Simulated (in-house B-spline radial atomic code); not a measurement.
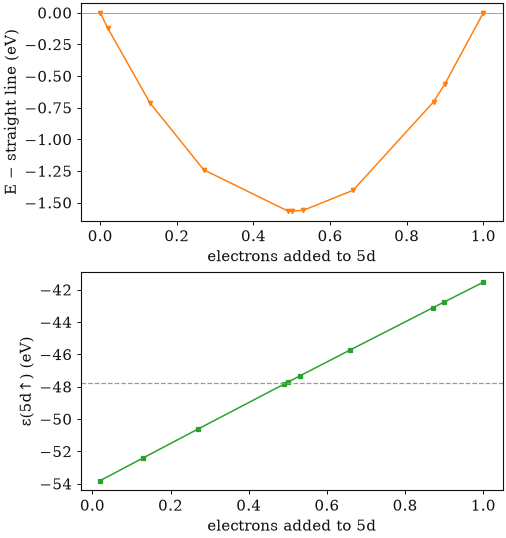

Theory: scalar-relativistic (spin-free one-electron X2C) PBE, spin-polarised, spherical fractional occupations, Fermi nucleus, basis-set limit (computed with an in-house B-spline radial code). The occupation of the 5d shell is varied from Ta⁵⁺ ([Xe] 4f14) to Ta⁴⁺ ([Xe] 4f14 5d1 (high spin)), with spherical fractional occupations. The plot shows the total energy less the straight line between the end points, and the eigenvalue of 5d↑ (the dashed line is minus the energy to take the whole electron out).

What does the shape say about the method?

The curve is convex (below the straight line), with the largest deviation among the points computed, −1.57 eV, at 0.5. The end points differ by 47.7 eV, the energy to take the electron out. The eigenvalue, which is the slope of the energy (Janak's theorem), moves from −53.8 eV at 0.02 to −41.5 eV at 1; for a straight line it would stay constant, and a parabola would sag by an eighth of this change, scaled to a whole electron, 1.56 eV. Convexity is the mark of the delocalisation error, which puts fractional charges too low; for p, d and f shells the spherical spreading of the fraction adds to it.

Timing: 11 timed runs behind this took 0.37 to 0.55 s of wall time each (median 0.38 s), on one thread (processor not recorded).
